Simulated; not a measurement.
**P: relaxing cell and atoms**

The task, for P: one run (relaxing cell and atoms).

Program: an electronic-structure code. Level of theory: DFT LDA, scalar-relativistic, plane waves, PAW. These are calculated values, not measurements.

## (1) Starting point

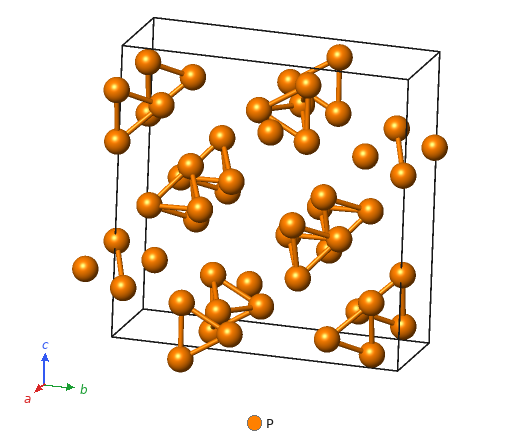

The starting structure, seen slightly off an axis (phosphorus orange). 2×1×1 cells are drawn.

Coordinates:

```cif
data_structure
_symmetry_space_group_name_H-M 'P 1'
_symmetry_Int_Tables_number 1
_cell_length_a 5.5030
_cell_length_b 10.8842
_cell_length_c 11.0238
_cell_angle_alpha 94.682
_cell_angle_beta 99.826
_cell_angle_gamma 100.552
_cell_volume 635.23
loop_
_atom_site_label
_atom_site_type_symbol
_atom_site_fract_x
_atom_site_fract_y
_atom_site_fract_z
_atom_site_occupancy
P1 P 0.07419 0.00247 0.67802 1
P2 P 0.92581 0.99753 0.32198 1
P3 P 0.59157 0.17722 0.52922 1
P4 P 0.40843 0.82278 0.47078 1
P5 P 0.16263 0.05123 0.18938 1
P6 P 0.83737 0.94877 0.81062 1
P7 P 0.77774 0.37360 0.55505 1
P8 P 0.22226 0.62640 0.44495 1
P9 P 0.68802 0.31490 0.02641 1
P10 P 0.31198 0.68510 0.97359 1
P11 P 0.24034 0.01126 0.87186 1
P12 P 0.75966 0.98874 0.12814 1
P13 P 0.51500 0.30808 0.67157 1
P14 P 0.48500 0.69192 0.32843 1
P15 P 0.37833 0.31956 0.47750 1
P16 P 0.62167 0.68044 0.52250 1
P17 P 0.06563 0.37416 0.13526 1
P18 P 0.93437 0.62584 0.86474 1
P19 P 0.01211 0.14518 0.81346 1
P20 P 0.98789 0.85482 0.18654 1
P21 P 0.79376 0.49419 0.14244 1
P22 P 0.20624 0.50581 0.85756 1
P23 P 0.75015 0.31893 0.22608 1
P24 P 0.24985 0.68107 0.77392 1
```

The structure rests on an entry of the Crystallography Open Database; cell or positions may have been set otherwise for this series.

## (2) Relaxing cell and atoms: P, no spin

input.yaml

```yaml
crystal:
  lattice:
    - [5.503, 0.0, 0.0]
    - [-1.9932656975, 10.7000881363, 0.0]
    - [-1.8812344655, -1.265791174, 10.7880993283]
  atoms:
    - { symbol: P, position: [0.07419, 0.00247, 0.67802] }
    - { symbol: P, position: [0.92581, 0.99753, 0.32198] }
    - { symbol: P, position: [0.59157, 0.17722, 0.52922] }
    - { symbol: P, position: [0.40843, 0.82278, 0.47078] }
    - { symbol: P, position: [0.16263, 0.05123, 0.18938] }
    - { symbol: P, position: [0.83737, 0.94877, 0.81062] }
    - { symbol: P, position: [0.77774, 0.3736, 0.55505] }
    - { symbol: P, position: [0.22226, 0.6264, 0.44495] }
    - { symbol: P, position: [0.68802, 0.3149, 0.02641] }
    - { symbol: P, position: [0.31198, 0.6851, 0.97359] }
    - { symbol: P, position: [0.24034, 0.01126, 0.87186] }
    - { symbol: P, position: [0.75966, 0.98874, 0.12814] }
    - { symbol: P, position: [0.515, 0.30808, 0.67157] }
    - { symbol: P, position: [0.485, 0.69192, 0.32843] }
    - { symbol: P, position: [0.37833, 0.31956, 0.4775] }
    - { symbol: P, position: [0.62167, 0.68044, 0.5225] }
    - { symbol: P, position: [0.06563, 0.37416, 0.13526] }
    - { symbol: P, position: [0.93437, 0.62584, 0.86474] }
    - { symbol: P, position: [0.01211, 0.14518, 0.81346] }
    - { symbol: P, position: [0.98789, 0.85482, 0.18654] }
    - { symbol: P, position: [0.79376, 0.49419, 0.14244] }
    - { symbol: P, position: [0.20624, 0.50581, 0.85756] }
    - { symbol: P, position: [0.75015, 0.31893, 0.22608] }
    - { symbol: P, position: [0.24985, 0.68107, 0.77392] }
scf:
  occupations: { method: gaussian, width: 0.02 }
output:
  forces: true
  stress: true
  eigenvalues: true
  write_density: true
  write_potential: true
  elf: true
  volumetric_format: npy
kpoints:
  mp_grid: { grid: [4, 2, 2] }
hamiltonian:
  xc: lda
relax:
  f_tol: 0.01
  adjacent_minimum: "off"
  cell: { stress_tol: 0.05 }
```

Command:

```console
$ dft run input.yaml --threads 4 --pin off --max-ram 12288MiB --backend cpu --events-out ev --progress --plain --runs-dir out
```

Output:

```text
Warning: RAYON_NUM_THREADS=4 ignored (pool sized by the plan → 4); use --threads N
Engine: dft, x86_64-unknown-linux-gnu
Pseudopotentials: kind: paw
Pseudopotential: P, paw, valence charge 5, recommended cutoff 420 eV (normal), P.paw
Functional definition: SPW92
  exchange = slater_x
  correlation = pw_c
Crystal: 24 atoms, lattice volume = 635.231 Å³
Basis set: ecut = 420 eV, 12421 PW (Γ)
Bands: 84, of which v1, the nominal top of the filled ones, is band 60 counted from 1 (59 counted from 0)
Symmetry: 2 space group operations
Space group: P-1 (ITA 2), of the structure as read, at distance tolerance 8.6e-5 Å
k-points: 12 of 16
Non-local potential: P, projectors of the file, l = 0: 2, l = 1: 2, l = 2: 2
PAW form: soft (Blöchl's): semilocal exchange-correlation on the pseudo side does not see the compensation charge
PAW frozen core: P, regenerated for the run's functional, and the local potential with it (the file was generated under x = pbe(κ = 0.804, μ = 0.2195149727645171), c = pbe(β = 0.06672455060314922))
PAW one-centre angular grid: P, 110 points (default); XC on 64 Gauss nodes
Initial density: superposition of atomic densities (neutral atoms: chi_scale 0, normalization atom), corrected by the library's trained network
Initial wavefunctions: pseudopotential atomic-orbital guess
Functional: x = slater, c = lda
SCF iter   1: F=—  HF=-17416.850479 eV  |F-HF|=—  |Δ(HF+E_count)|=         —  Δρ=1.01e-2  dr2=1.37e0  ethr=1.77e-3  ⟨swp⟩=9.5  Hψ=6308  notcnv=0  defer=11
preconditioner: auto → Resta (q_TF=auto, 2.067 Å⁻¹)  ε∞=4.3  [insulator: Δε(μ)=3.173 eV  Ē_g=8.841 eV  σ=0.020 eV  W_gap=1.00  n_scr=100 (ndim 8)  ℏωp=16.1 eV  f_vac=0.000  D(μ)=0.00/eV (n_scr^D=0)  ε∞_Penn≈4.3]
SCF iter   2: F=—  HF=-17416.487397 eV  |F-HF|=—  |Δ(HF+E_count)|=   3.63e-1  Δρ=4.25e-3  dr2=2.18e-1  ethr=1.14e-3  ⟨swp⟩=3.6  Hψ=1721  notcnv=0  defer=193
SCF iter   3: F=—  HF=-17416.416516 eV  |F-HF|=—  |Δ(HF+E_count)|=   7.09e-2  Δρ=9.43e-4  dr2=1.09e-2  ethr=1.81e-4  ⟨swp⟩=3.3  Hψ=1804  notcnv=0  defer=193
SCF iter   4: F=—  HF=-17416.414712 eV  |F-HF|=—  |Δ(HF+E_count)|=   1.80e-3  Δρ=4.29e-4  dr2=4.48e-3  ethr=9.07e-6  ⟨swp⟩=2.8  Hψ=1722  notcnv=0  defer=193
SCF iter   5: F=—  HF=-17416.414067 eV  |F-HF|=—  |Δ(HF+E_count)|=   6.45e-4  Δρ=1.30e-4  dr2=1.39e-4  ethr=3.73e-6  ⟨swp⟩=2.0  Hψ=1238  notcnv=0  defer=193
SCF iter   6: F=—  HF=-17416.414075 eV  |F-HF|=—  |Δ(HF+E_count)|=   8.00e-6  Δρ=4.04e-5  dr2=3.76e-5  ethr=1.16e-7  ⟨swp⟩=3.8  Hψ=2013  notcnv=0  defer=193
SCF iter   7: F=—  HF=-17416.414027 eV  |F-HF|=—  |Δ(HF+E_count)|=   4.81e-5  Δρ=1.29e-5  dr2=1.87e-6  ethr=3.13e-8  ⟨swp⟩=2.0  Hψ=1328  notcnv=0  defer=193
SCF iter   8: F=—  HF=-17416.414027 eV  |F-HF|=—  |Δ(HF+E_count)|=   3.25e-7  Δρ=5.00e-6  dr2=4.06e-7  ethr=1.56e-9  ⟨swp⟩=3.1  Hψ=1887  notcnv=0  defer=193
SCF iter   9: F=-17416.414027 eV  HF=-17416.414027 eV  |F-HF|=4.54e-8  |Δ(HF+E_count)|=   6.87e-9  Δρ=1.81e-6  dr2=6.12e-8  ethr=8.33e-11  ⟨swp⟩=22.3  Hψ=10043  notcnv=0
SCF 1 converged in 9 iterations: F = -17416.414027 eV  dr2 = 6.12e-8
relax step   1: F+E_penalty+E_count = -17416.41402684 eV  Δ(F+E_penalty+E_count) = +0.000e0 eV  max|allowed force component| = 8.311e-1 eV/Å  Δτ_max = 0.0000 Å  P = +0.766 GPa  Ω = 635.231 Å³  (9 SCF iters, dr2 threshold 1.00e-7 eV, accepted)
[... from here on, the SCF cycles and remarks between the steps are left out, and one step in 2 is shown ...]
relax step   2: F+E_penalty+E_count = -17417.06345501 eV  Δ(F+E_penalty+E_count) = -6.494e-1 eV  max|allowed force component| = 4.842e-1 eV/Å  Δτ_max = 0.0906 Å  P = +1.017 GPa  Ω = 554.429 Å³  energy of the carried Pulay correction = +2.011e-2 eV  (7 SCF iters, dr2 threshold 2.40e-6 eV, accepted)
relax step   4: F+E_penalty+E_count = -17417.06678807 eV  Δ(F+E_penalty+E_count) = +5.427e-2 eV  max|allowed force component| = 6.516e-1 eV/Å  Δτ_max = 0.2000 Å  P = -1.795 GPa  Ω = 548.005 Å³  energy of the carried Pulay correction = +2.182e-2 eV  (7 SCF iters, dr2 threshold 2.40e-6 eV, rejected (line search))
relax step   6: F+E_penalty+E_count = -17417.22480693 eV  Δ(F+E_penalty+E_count) = -1.845e-2 eV  max|allowed force component| = 4.367e-2 eV/Å  Δτ_max = 0.1000 Å  P = -0.061 GPa  Ω = 532.807 Å³  energy of the carried Pulay correction = +2.596e-2 eV  (7 SCF iters, dr2 threshold 1.41e-7 eV, accepted)
relax step   8: F+E_penalty+E_count = -17417.23486567 eV  Δ(F+E_penalty+E_count) = +7.622e-3 eV  max|allowed force component| = 1.067e-1 eV/Å  Δτ_max = 0.1188 Å  P = -0.258 GPa  Ω = 530.450 Å³  energy of the carried Pulay correction = +2.661e-2 eV  (8 SCF iters, dr2 threshold 1.18e-7 eV, rejected (line search))
relax step  10: F+E_penalty+E_count = -17417.25089037 eV  Δ(F+E_penalty+E_count) = -1.984e-3 eV  max|allowed force component| = 7.316e-2 eV/Å  Δτ_max = 0.0916 Å  P = -0.089 GPa  Ω = 529.892 Å³  energy of the carried Pulay correction = +2.677e-2 eV  (8 SCF iters, dr2 threshold 2.57e-8 eV, accepted)
relax step  12: F+E_penalty+E_count = -17417.25282187 eV  Δ(F+E_penalty+E_count) = -1.932e-3 eV  max|allowed force component| = 1.391e-2 eV/Å  Δτ_max = 0.0314 Å  P = -0.023 GPa  Ω = 530.381 Å³  energy of the carried Pulay correction = +2.663e-2 eV  (9 SCF iters, accepted)
relax step  14: F+E_penalty+E_count = -17417.25350750 eV  Δ(F+E_penalty+E_count) = -5.323e-4 eV  max|allowed force component| = 1.517e-2 eV/Å  Δτ_max = 0.0170 Å  P = +0.007 GPa  Ω = 530.409 Å³  energy of the carried Pulay correction = +2.662e-2 eV  (7 SCF iters, dr2 threshold 1.68e-8 eV, accepted)
relax step  16: F+E_penalty+E_count = -17417.25452301 eV  Δ(F+E_penalty+E_count) = -4.738e-4 eV  max|allowed force component| = 1.311e-2 eV/Å  Δτ_max = 0.0399 Å  P = -0.014 GPa  Ω = 530.200 Å³  energy of the carried Pulay correction = +2.668e-2 eV  (9 SCF iters, accepted)
relax step  18: F+E_penalty+E_count = -17417.25493148 eV  Δ(F+E_penalty+E_count) = -2.050e-4 eV  max|allowed force component| = 2.422e-2 eV/Å  Δτ_max = 0.0066 Å  P = -0.022 GPa  Ω = 530.083 Å³  energy of the carried Pulay correction = +2.671e-2 eV  (5 SCF iters, dr2 threshold 1.26e-7 eV, accepted)
relax step  20: F+E_penalty+E_count = -17417.25514818 eV  Δ(F+E_penalty+E_count) = -6.623e-5 eV  max|allowed force component| = 8.862e-3 eV/Å  Δτ_max = 0.0347 Å  P = -0.005 GPa  Ω = 530.228 Å³  energy of the carried Pulay correction = +2.667e-2 eV  (9 SCF iters, accepted)
relax step  22: F+E_penalty+E_count = -17417.25526072 eV  Δ(F+E_penalty+E_count) = -7.603e-5 eV  max|allowed force component| = 2.233e-3 eV/Å  Δτ_max = 0.0168 Å  P = +0.000 GPa  Ω = 530.167 Å³  energy of the carried Pulay correction = +2.669e-2 eV  (6 SCF iters, dr2 threshold 2.60e-8 eV, accepted)
relax step  23: F+E_penalty+E_count = -17417.24326120 eV  Δ(F+E_penalty+E_count) = +1.200e-2 eV  max|allowed force component| = 2.962e-3 eV/Å  Δτ_max = 0.0000 Å  P = -0.028 GPa  Ω = 530.167 Å³  stress off target by 3.22e-2 GPa  SCF on the basis re-selected at this cell (its energy is not comparable with the rows above)  (6 SCF iters)
[... 1 line left out ...]
SCF converged after 6 iterations
Free energy (F): -17417.243261 eV
Harris-Foulkes:  -17417.243261 eV  (|F-HF|=6.55e-11)
Internal energy: -17417.243261 eV  (E = F + TS)
E sigma→0 (E₀):  -17417.243261 eV
Fermi energy:    5.234160 eV
--- Per-component energies (eV) ---
  E_band       = -100.590101
  E_kinetic    = 1678.018187
  E_local      = -2327.082652  (includes V_loc(G=0)·N_el)
  E_nonlocal   = 851.376838
  E_hartree    = 670.100935
  E_xc         = -1454.475929
  E_vxc        = -1443.167979  (∫ρ·V_xc dr)
  E_paw        = -12961.718007  (= ΣΔE_a)
  E_vpaw       = -199.936693  (= ΣTr[D̂ρ^β])
  E_aug_tail   = 0.000080  (compensation charges beyond the density's cutoff)
  E_ewald      = -3876.279150
  E_core_change = 2.816436  (= ΣΔE_core)
  E_smearing   = -0.000000  (= −TS)
  E_closure    = 0.000000  (closes the sum)
  Σ components = -17417.243261   (vs F -17417.243261, Δ=0.00e0)
--- Forces (eV/Å), atoms counted from 1 ---
  atom   1  P     -0.00061510    -0.00017967    -0.00027782
  atom   2  P      0.00061510     0.00017967     0.00027782
  atom   3  P      0.00052924    -0.00210763    -0.00068658
  atom   4  P     -0.00052924     0.00210763     0.00068658
  atom   5  P      0.00017897     0.00045980    -0.00004541
  atom   6  P     -0.00017897    -0.00045980     0.00004541
  atom   7  P     -0.00067352    -0.00073740     0.00065295
  atom   8  P      0.00067352     0.00073740    -0.00065295
  atom   9  P      0.00110730    -0.00034569    -0.00296241
  atom  10  P     -0.00110730     0.00034569     0.00296241
  atom  11  P      0.00047169     0.00100438     0.00117243
  atom  12  P     -0.00047169    -0.00100438    -0.00117243
  atom  13  P     -0.00005517     0.00069234     0.00121705
  atom  14  P      0.00005517    -0.00069234    -0.00121705
  atom  15  P     -0.00006153    -0.00015845     0.00065968
  atom  16  P      0.00006153     0.00015845    -0.00065968
  atom  17  P      0.00109854    -0.00029389    -0.00017506
  atom  18  P     -0.00109854     0.00029389     0.00017506
  atom  19  P     -0.00086773     0.00189684    -0.00006597
  atom  20  P      0.00086773    -0.00189684     0.00006597
  atom  21  P      0.00053503     0.00153042    -0.00003592
  atom  22  P     -0.00053503    -0.00153042     0.00003592
  atom  23  P     -0.00098458     0.00055040     0.00037289
  atom  24  P      0.00098458    -0.00055040    -0.00037289
  max |Σ_I F_I| component: 0.00e0 eV/Å
--- Stress (GPa, compression-positive) ---
       -0.026029      -0.002524       0.000634
       -0.002524      -0.029376       0.002672
        0.000634       0.002672      -0.027296
  P = ⅓ Tr σ = -0.0276 GPa (-0.276 kbar)
--- Band table (eV; the first three rows and the last of 12) ---
[... 4 lines left out ...]
--- Relaxed structure (22 steps of the walk, 19 accepted, 1 SCFs on fresh bases) ---
  F+E_penalty+E_count = -17417.24326120 eV   max|allowed force component| = 2.962e-3 eV/Å   (the final SCF, on the basis selected at the relaxed cell)
  cell:  # Å, volume = 530.1667 Å³
    - [5.33658765803616, 0.021566409585106302, 0.1200349423366066]
    - [-1.8910548132148204, 9.904176456473044, 0.08840490088508718]
    - [-1.593989155110517, -1.046965647766947, 9.97334841384674]
  atoms:
    - { symbol: P, position: [0.10773537779023251, -0.016744812216952343, 0.6658850210157464] }
    - { symbol: P, position: [0.8922646222097679, 1.016744812216953, 0.3341149789842537] }
    - { symbol: P, position: [0.570224739105551, 0.17254171302564486, 0.5579547435813005] }
    - { symbol: P, position: [0.42977526089444906, 0.8274582869743552, 0.44204525641869974] }
    - { symbol: P, position: [0.15887580581601551, 0.05091952661912626, 0.1863367583959487] }
    - { symbol: P, position: [0.8411241941839847, 0.9490804733808738, 0.8136632416040517] }
    - { symbol: P, position: [0.747660816956358, 0.38355319381017755, 0.5364230282769453] }
    - { symbol: P, position: [0.2523391830436422, 0.6164468061898225, 0.46357697172305495] }
    - { symbol: P, position: [0.7252458921321367, 0.2805905151414721, 0.013393181474133015] }
    - { symbol: P, position: [0.2747541078678635, 0.7194094848585282, 0.9866068185258672] }
    - { symbol: P, position: [0.2557393353945742, 0.02307702971503678, 0.8804911146303751] }
    - { symbol: P, position: [0.7442606646054261, 0.9769229702849636, 0.11950888536962506] }
    - { symbol: P, position: [0.5134564903603386, 0.33765721841488555, 0.6965727018801807] }
    - { symbol: P, position: [0.48654350963966153, 0.6623427815851146, 0.3034272981198194] }
    - { symbol: P, position: [0.3277935866614622, 0.31624061977349804, 0.4877487074987981] }
    - { symbol: P, position: [0.672206413338538, 0.6837593802265022, 0.5122512925012019] }
    - { symbol: P, position: [0.08099477589725151, 0.36754209467502014, 0.1499842833889584] }
    - { symbol: P, position: [0.9190052241027485, 0.63245790532498, 0.8500157166110417] }
    - { symbol: P, position: [0.02155448435173346, 0.15709621390790782, 0.7823044922095919] }
    - { symbol: P, position: [0.9784455156482665, 0.8429037860920922, 0.2176955077904083] }
    - { symbol: P, position: [0.7734987245042302, 0.4851810304966057, 0.11533749895238903] }
    - { symbol: P, position: [0.22650127549577004, 0.5148189695033945, 0.8846625010476112] }
    - { symbol: P, position: [0.7182177809529994, 0.3066754366674148, 0.2299756097535078] }
    - { symbol: P, position: [0.28178221904700074, 0.6933245633325853, 0.7700243902464926] }
```

Run time: 6.4 min. Hardware: 4 threads of AMD EPYC 7R43 (Zen 3), shared host; peak memory 1.9 GiB.

Relaxation path:

| step | E - E(step 1) (eV/cell) | largest force component (eV/Å) | pressure (GPa) | volume (Å³) |
| --- | --- | --- | --- | --- |
| 1 | 0.0000 | 0.8312 | 0.77 | 635.23 |
| 2 | -0.6494 | 0.4842 | 1.02 | 554.43 |
| 3 | -0.7070 | 0.3387 | 1.15 | 525.54 |
| 4 | -0.6528 | 0.6516 | -1.79 | 548.00 |
| 5 | -0.7923 | 0.0475 | 0.13 | 532.36 |
| 6 | -0.8108 | 0.0437 | -0.06 | 532.81 |
| 7 | -0.8285 | 0.0435 | 0.06 | 530.67 |
| 8 | -0.8208 | 0.1067 | -0.26 | 530.45 |
| 9 | -0.8349 | 0.0203 | 0.01 | 530.78 |
| 10 | -0.8369 | 0.0732 | -0.09 | 529.89 |
| 11 | -0.8353 | 0.0803 | 0.04 | 533.21 |
| 12 | -0.8388 | 0.0139 | -0.02 | 530.38 |
| 13 | -0.8389 | 0.0164 | -0.01 | 530.46 |
| 14 | -0.8395 | 0.0152 | 0.01 | 530.41 |
| 15 | -0.8400 | 0.0033 | 0.00 | 530.32 |
| 16 | -0.8405 | 0.0131 | -0.01 | 530.20 |
| 17 | -0.8407 | 0.0449 | -0.05 | 530.06 |
| 18 | -0.8409 | 0.0242 | -0.02 | 530.08 |
| 19 | -0.8411 | 0.0036 | 0.00 | 530.17 |
| 20 | -0.8411 | 0.0089 | -0.01 | 530.23 |
| 21 | -0.8412 | 0.0204 | -0.02 | 530.17 |
| 22 | -0.8412 | 0.0022 | 0.00 | 530.17 |
| 23 | -0.8292 | 0.0030 | -0.03 | 530.17 |

Step 1 is the start. Step 23 repeats the geometry before it on a plane-wave basis chosen anew for that cell, so its energy need not be comparable with the rows above. Steps 4, 8, 11 were tried and not accepted.

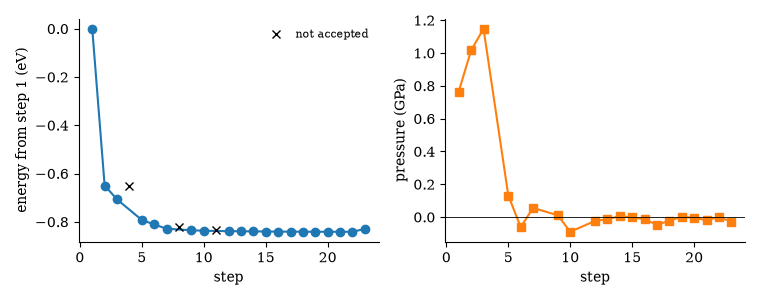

Energy and pressure along the relaxation.

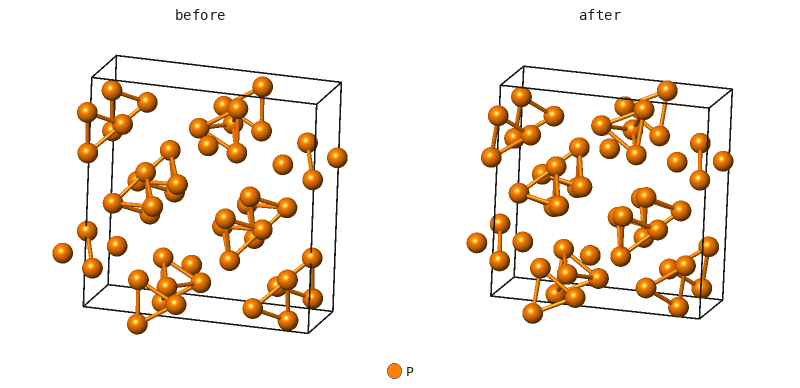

The structure before (left) and after (right) the relaxation, drawn at the same scale.

|  | before | after | change |
| --- | --- | --- | --- |
| a (Å) | 5.503 | 5.338 | -3.0 % |
| b (Å) | 10.884 | 10.083 | -7.4 % |
| c (Å) | 11.024 | 10.154 | -7.9 % |
| α (°) | 94.68 | 93.62 | -1.1 % |
| β (°) | 99.83 | 97.77 | -2.1 % |
| γ (°) | 100.55 | 100.56 | 0.0 % |
| volume (Å³/atom) | 26.47 | 22.09 | -16.5 % |
| shortest distance (Å) | 2.157 | 2.195 | +1.8 % |
| space group (0.01 Å) | P-1 | P-1 | same |

The run keeps the 2 symmetry operations of the start, so it could not have lowered the symmetry.

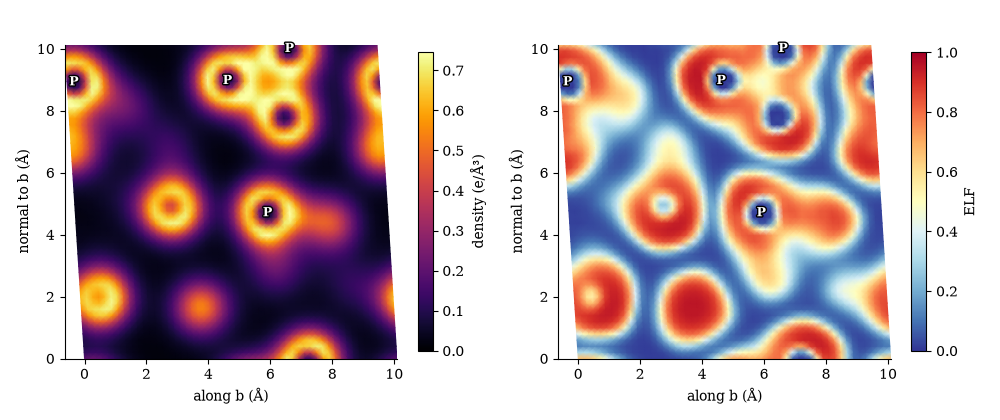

Density (left) and ELF (right) in a lattice plane of the grid's cell (edges 10.08 and 10.15 Å, at 0.252 of the third edge), which holds P. Only atoms in the plane are labelled. Both are smooth fields of the valence electrons: close to the nuclei they are not physical.

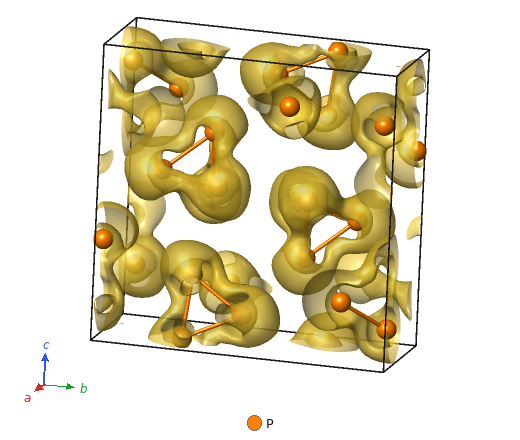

Surface of ELF = 0.77, drawn in one cell.

Outside the cores ELF peaks at 0.96 beside P, off the lines to its neighbours, 0.9 Å from P; 0.83 between the atoms, 1.1 Å from P.

## (3) Summary of results

| step | volume (Å³/atom) | pressure (GPa) | energy (eV) | gap on the mesh (eV) | time |
| --- | --- | --- | --- | --- | --- |
| 2 | 22.09 | 0.0 | -17417.243 | 2.10 | 6.4 min |

| quantity | value |
| --- | --- |
| relaxed cell, step 2 | a = 5.338 Å, b = 10.083 Å, c = 10.154 Å, α = 93.62°, β = 97.77°, γ = 100.56° |

In words: The values hold for the settings typed; their convergence was not tested in this session.

These are semilocal Kohn-Sham gaps, which aren't the measured quantity. Such gaps usually fall short of the measured ones.
